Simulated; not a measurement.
# Fe_Si in SiC (F-43m), charge −1, part 2 of 2

Wanted: the geometry of Fe_Si at charge −1 in SiC (F-43m), and the states that it brings. We take a cell of 54 host atoms with 1 Si taken out and 1 Fe put in.

Plane-wave PAW DFT, r2SCAN; relaxation and single points of a defect supercell at fixed charge in a uniform background.

So far: Set-up; Geometry, r2SCAN.

### Step 2. Geometry, r2SCAN (continued)

Level of this step: plane-wave PAW DFT, r2SCAN; relaxation of all atoms of a defect supercell at fixed charge in a uniform background; PAW set soft_1.

The steps of the relaxation:

```csv
step,energy less that of the first step (eV),largest force component (eV/Å)
1,0.0000,2.4921
2,-1.4233,1.2385
3,-1.9035,0.1074
4,-1.9047,0.0203
5,-1.9067,0.1812
6,-1.9131,0.0946
7,-1.9144,0.0219
8,-1.9145,0.0038
```

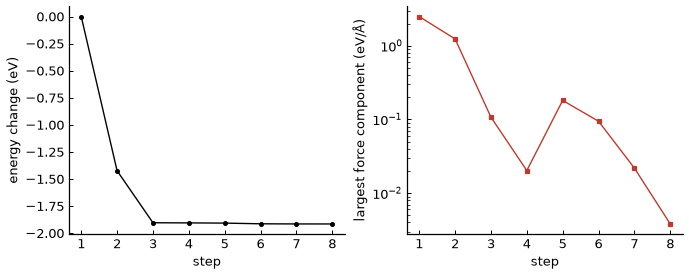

Energy and largest force along the relaxation.

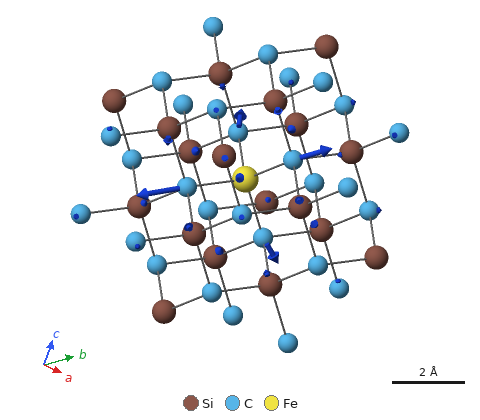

Displacements in the relaxation from the typed sites near the centre, exaggerated, the mean shift taken out; the longest in the cell stands for 0.07 Å.

The atoms that moved most (Å, from the sites as typed, ahead of the random displacement, the mean shift of all atoms taken out):

```
atom      dx      dy      dz  length
 C30  -0.046   0.030  -0.046   0.071
 C36   0.037   0.011   0.037   0.054
 C18   0.027  -0.022  -0.016   0.038
 C34  -0.015  -0.022   0.027   0.038
Si25  -0.012  -0.010   0.004   0.016
Si47   0.004  -0.010  -0.012   0.016
Fe35  -0.003   0.016  -0.003   0.016
Si17   0.003   0.012   0.007   0.015
```

The largest force component ends at 0.0038 eV/Å, within the tolerance of 0.02 eV/Å. The energy fell by 1.91 eV, counted from the randomly displaced start.

Neighbours of Fe35 at the end:

```
atom  distance (Å)
 C36         1.930
 C34         1.933
 C18         1.933
 C30         1.944
Si25         3.057
Si47         3.057
Si31         3.059
Si53         3.059
Si51         3.070
Si13         3.070
Si29         3.072
Si17         3.076
Si33         3.076
Si23         3.077
Si21         3.080
 Si5         3.080
```

### Step 3. Single point on the relaxed structure

This run also reports how far each state near the gap is spread, and the spin density at the nuclei.

qm1_M1.point/input.yaml reads:

```yaml
crystal:
  checkpoint: "../qm1_M1.relax.run"
  host: checkpoint
total_charge: -1
basis:
  ecutwfc: 500
  xc_grid: 2
hamiltonian:
  xc: r2scan
  pseudopotentials: { kind: paw, paw: { folder: soft_1 } }
kpoints:
  mp_grid: { grid: [2, 2, 2], shift: [0.5, 0.5, 0.5] }
magnetization:
  spin_polarized: true
  initial_magnetization: 1
  spin_locking: { lock_magnetization: hard }
scf:
  occupations: { method: fixed }
  max_iter: 80
output:
  forces: true
  eigenvalues: true
  charged_corrections:
    epsilon: 7.06
    static_epsilon: 10.43
    defect_position: [0.333333, 0.666667, 0.666667]
  eigenstates: { localisation: true }
  populations: true
  efg: {}
checkpoint:
  read: "../qm1_M1.relax.run"
  write: "../qm1_M1.point.run"
  compress: false
  write_wavefunctions: false
  write_every: 100000
```

On the command line:

```console
> dft run input.yaml --threads 4 --pin off --max-ram 7536MiB --backend cpu --events-out ev --progress --plain --runs-dir out
```

Numbers of over 12 decimals in the logs are rounded to 6 here.

The log of the run:

```text
[...]
crystal.checkpoint: the structure is that of <dir>, a `relax` run, at its step 8: its result, under r2scan at a charge of -1 e; 54 atoms read, 0 with a starting moment; crystal.structure_sha256 for this input is
[...]
Crystal: 54 atoms, lattice volume = 558.142 Å³
Basis set: ecut = 500 eV, 14163 PW (Γ), exchange–correlation on 144×144×144 points (8 copies of the dense FFT grid, shifted against one another)
Bands: 169, of which v1, the nominal top of the filled ones, is band 115 counted from 1 (114 counted from 0)
Symmetry: 1 space group operations
[...]
k-points: 4 of 8 (time reversal used)
[...]
Stability of the state it starts from, as read at its close in the collinear treatment: not read, because the mixer in use, unlike msr1, does not test its closes by its own steps (another_mixer); its run was given moments
Starting moments: Σ|m| = 1 μB on 54 of 54 sites; this step starts from the density that it was given
[...]
SCF iter   2: F=-27897.801138 eV  HF=-27897.801138 eV  |F-HF|=4.85e-8  |Δ(HF+E_count)|=   2.28e-8  Δρ=8.51e-7 (↑6.55e-7 ↓8.51e-7)  dr2=2.90e-9  dr2_τ=6.53e-11  dr2_m=1.51e-9  M=1.000 μB ∫|m|=1.481 μB  ethr=1.06e-12  ⟨swp⟩=1.0  Hψ=3280  notcnv=0
SCF 1 converged in 2 iterations: F = -27897.801138 eV  dr2 = 2.90e-9
[...]
this state was not tested for a lower state beside it, because the mixer in use, unlike msr1, does not test its closes by its own steps (another_mixer; see scf.mixing.algorithm and scf.lower_state_search)
SCF converged after 2 iterations
Magnetization: 1.0000 μB (115.0000 up, 114.0000 down)
Absolute magnetization: 1.5683 μB (∫|ρ↑−ρ↓|, with the PAW one-centre terms)
[...]
Per-site moments (μB) at R_I (Å): [(0.000571603, 0.776922), (9.144238916663057e-5, 0.779170), (0.000522658, 0.777518), [... 51 left out ...]
Free energy (F): -27897.801138 eV
[...]
Internal energy: -27897.801138 eV  (E = F + TS)
E sigma→0 (E₀):  -27897.801138 eV
Fermi energy:    11.298343 (↑ 11.298343, ↓ 10.565689) eV
[...]
--- Forces (eV/Å), atoms counted from 1 ---
  atom   1  Si    -0.00021614     0.00135849    -0.00269509
  atom   2  C     -0.00026099     0.00015297    -0.00071647
  [... 2 atoms left out ...]
  atom   5  Si    -0.00197116    -0.00022007    -0.00275979
  [... 7 atoms left out ...]
  atom  13  Si     0.00011906    -0.00065260    -0.00066625
  [... 3 atoms left out ...]
  atom  17  Si     0.00024451    -0.00025583     0.00045499
  atom  18  C      0.00210937    -0.00116051    -0.00091067
  [... 2 atoms left out ...]
  atom  21  Si    -0.00288058    -0.00153591    -0.00078031
  [... 8 atoms left out ...]
  atom  30  C     -0.00313740     0.00378724    -0.00235506
  [... 2 atoms left out ...]
  atom  33  Si     0.00066957    -0.00076280     0.00044382
  atom  34  C     -0.00089761    -0.00033954     0.00158798
  atom  35  Fe     0.00299803    -0.00318263     0.00266624
  atom  36  C     -0.00077326    -0.00084368    -0.00018561
  [... 18 atoms left out ...]
  max |Σ_I F_I| component: 3.19e-3 eV/Å
--- PAW observables at the nuclei: V_zz in 10²¹ V/m², potentials from the cell's mean, atoms counted from 1 ---
  [... 8 lines on atoms farther from the defect left out ...]
  atom   5  Si V_zz =    -1.091784   η = 0.0384   by run symmetry: allowed
            electrostatic potential = -1361.711696 V   contact ρ = 12850.978205 e/Å³   contact ρ_s (e/Å³): all electrons +0.129589, valence +0.129025
  [... 14 lines on atoms farther from the defect left out ...]
  atom  13  Si V_zz =    -0.841767   η = 0.1077   by run symmetry: allowed
[...]
atom  17  Si V_zz =    -0.825589   η = 0.2205   by run symmetry: allowed
[...]
atom  18  C  V_zz =    -0.254230   η = 0.4482   by run symmetry: allowed
[...]
atom  21  Si V_zz =    -1.091658   η = 0.0386   by run symmetry: allowed
[...]
atom  30  C  V_zz =    -0.927130   η = 0.0367   by run symmetry: allowed
[...]
atom  33  Si V_zz =    -0.824426   η = 0.2244   by run symmetry: allowed
[...]
atom  34  C  V_zz =    -0.255964   η = 0.4693   by run symmetry: allowed
[...]
atom  35  Fe V_zz =    -7.339172   η = 0.2037   by run symmetry: allowed
[...]
atom  36  C  V_zz =    -0.534255   η = 0.0392   by run symmetry: allowed
[...]
--- Charged-cell corrections in eV (Makov–Payne, q = -1.000 e, ε = 7.060 of the electrons, 10.430 with the ions) ---
[...]
E_corr1          = +0.357746  (monopole, q²α_M/2εL)
  F Makov-Payne    = n/a  (the rows are of the electrons' constant alone; dft place-levels tells what screens the charge)
[...]
--- Band table (eV; the first three rows and the last of 8) ---
[...]
[... further k-points left out ...]
--- Löwdin populations: 54 sites ---
  site symbol       q [e]    m [muB]
     0     Si      2.9597     0.0023
     1      C      4.9782     0.0004
  [... 2 atoms left out ...]
     4     Si      2.9759     0.0139
  [... 7 atoms left out ...]
    12     Si      2.9803     0.0136
  [... 3 atoms left out ...]
    16     Si      2.9788     0.0118
    17      C      4.9353    -0.0181
  [... 2 atoms left out ...]
    20     Si      2.9759     0.0139
  [... 8 atoms left out ...]
    29      C      5.0193     0.0229
  [... 2 atoms left out ...]
    32     Si      2.9788     0.0117
    33      C      4.9350    -0.0180
    34     Fe     15.1286     0.6909
    35      C      4.9637     0.0111
  [... 18 atoms left out ...]
  spilling = 0.009993 (of n_electrons = 229.000000)
```

Wall time 67 s (4 threads of Arm Neoverse V1, shared host); peak memory 2.8 GiB; 4.3 min of CPU time.

From eigenstates.tsv, first k-point; energies on the run's zero. The participation number counts the atoms that a state is spread over, of 54; bands count from 0.

```
spin  band  energy (eV)  occupation  participation  largest share on  share
down   108        8.758        1.00           40.2               C32   0.05
down   109        8.825        1.00           28.4               C30   0.09
down   110        9.235        1.00           36.9               C38   0.04
down   111        9.249        1.00           38.5               C44   0.04
down   112       10.359        1.00            1.9              Fe35   0.72
down   113       10.432        1.00            1.9              Fe35   0.72
down   114       11.895        0.00            6.5              Fe35   0.37
down   115       12.045        0.00            8.2              Fe35   0.32
down   116       12.263        0.00           30.8              Fe35   0.13
down   117       12.554        0.00           36.7              Fe35   0.10
down   118       12.578        0.00           29.7              Fe35   0.13
  up   109        8.758        1.00           39.9               C32   0.05
  up   110        9.203        1.00           35.5               C38   0.04
  up   111        9.219        1.00           36.6               C38   0.04
  up   112       10.071        1.00            2.0              Fe35   0.70
  up   113       10.134        1.00            2.2              Fe35   0.67
  up   114       11.298        1.00            5.4              Fe35   0.39
  up   115       11.766        0.00            5.5              Fe35   0.40
  up   116       11.835        0.00            6.7              Fe35   0.35
  up   117       12.445        0.00           47.9              Si15   0.03
  up   118       12.497        0.00           43.2              Fe35   0.07
  up   119       12.505        0.00           42.0              Fe35   0.07
```

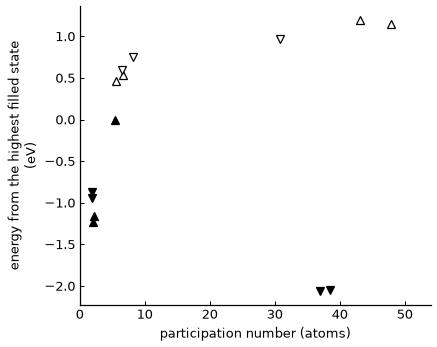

States next to the filling edge at the first k-point: energy against spread. Filled marks are occupied, open marks empty; triangles up and down are the spins.

Under r2SCAN at the first k-point of a 2×2×2 shifted mesh, the highest filled state is spin up, spread over 5 of 54 atoms, and the lowest empty one, 0.47 eV above it, is spin up, spread over 6 of 54 atoms.

Valence electrons by atom (Löwdin), nearest atoms first, with the excess over far atoms of the same element, which can also hold differences between inequivalent host sites (the log counts sites from 0):

| atom | distance from the centre (Å) | electrons | excess |
| --- | --- | --- | --- |
| Fe35 | 0.02 | 15.129 | - |
| C18 | 1.92 | 4.935 | -0.044 |
| C34 | 1.92 | 4.935 | -0.044 |
| C36 | 1.94 | 4.964 | -0.015 |
| C30 | 1.96 | 5.019 | 0.040 |
| Si17 | 3.06 | 2.979 | 0.017 |
| Si5 | 3.06 | 2.976 | 0.015 |
| Si21 | 3.06 | 2.976 | 0.015 |

The largest moments in the atoms' spheres: Fe35 0.59, C24 0.01, C30 -0.01, C18 -0.01, C34 -0.01, C20 0.00 μB.

Isotropic hyperfine couplings from the contact spin densities (Fermi contact term with core polarisation, no dipolar part), the largest:

```csv
atom,isotope,distance from the centre (Å),contact spin density (e/Å³),A (MHz)
C24,13C,4.74,0.192,31.9
C20,13C,4.74,0.142,23.7
C42,13C,4.74,0.142,23.7
Si17,29Si,3.06,0.156,-20.5
Si33,29Si,3.06,0.149,-19.7
Si51,29Si,3.07,0.146,-19.2
Si13,29Si,3.07,0.138,-18.2
Si21,29Si,3.06,0.131,-17.2
Si5,29Si,3.06,0.130,-17.1
Si29,29Si,3.08,-0.128,16.8
```

From the caveats of place-levels on the r2SCAN run of this state at a 2×2×2 shifted mesh, each cut to its opening words:

- charge −1 (1 μB): a band-filling correction moves a carrier to the host's band edge, which changes its energy by -0.097 eV
- charge −1 (1 μB): its alignment with the host at atomic sites is doubtful: the mean over the far sites moves by +0.0787 eV from their farther parts to their nearer, more than [...]
- charge −1 (1 μB): flagged: stability check not made

### Step 4. Outcome

| Property | Result |
| --- | --- |
| charge | −1 |
| total moment | 1.00 μB, locked in the input |
| energy gained in the first finished relaxation of this state as set up | 1.91 eV, from the randomly displaced start |
| largest displacement from the ideal sites | 0.07 Å |
| neighbours of Fe35 | C 1.93, C 1.93, C 1.93, C 1.94, Si 3.06, Si 3.06, Si 3.06, Si 3.06, Si 3.07, Si 3.07, Si 3.07, Si 3.08, Si 3.08, Si 3.08 Å |
| move of Fe35 off its site | 0.02 Å |
| highest filled state at the first k-point | spin up, spread over 5 of 54 atoms |
| lowest empty state at the first k-point | 0.47 eV above it, spin up, spread over 6 of 54 atoms |
| largest moment in an atom's sphere | 0.59 μB on Fe35 |

At charge −1 the cell relaxes by 1.91 eV from its start (a figure that depends in part on that start) in its first finished relaxation; after the last one (r2SCAN) atoms stand up to 0.07 Å from the ideal sites; at the first k-point the highest filled state is spread over 5 of 54 atoms and the lowest empty one lies 0.47 eV above it. place-levels (r2SCAN) holds charge −1 at 1 μB, and puts (0/−1) at 1.87 eV (with band filling) above the valence top, with a gap of 1.71 eV. The energy fell by 1.915 eV from the randomly displaced start; against the sites as typed, C30 ends farthest off, by 0.07 Å, once the mean shift is taken out. Against a neutral run at the same places, place-levels reads the difference in charge as narrow (1.11 Å where it is widest against the cell, wide from 1.31 Å); the carrier so read can be that of either run. Under r2SCAN at a 2×2×2 shifted mesh, the place-levels run that reads this state adds a band-filling term of -0.10 eV, which it does where it finds carriers beyond a band edge of the host. What this leaves open: r2SCAN makes the gap too small and tends to spread out bound carriers.

[Logs are printed without paths, hosts, clocks, repeated set-up lines and the standing remarks that a program may print on its own settings, such as how far it seeks lower states.]

[Hosts, paths, dates, database ids (printed as entryN), source tags and the programs' standing remarks are cut or masked in the printed files.]

[A defect's name tells the site on which it was built; relaxed atoms can leave that site.]

[For some hosts the program warned that the k-mesh of the response run may be too coarse for force constants and the static dielectric constant; such warnings are not shown here.]
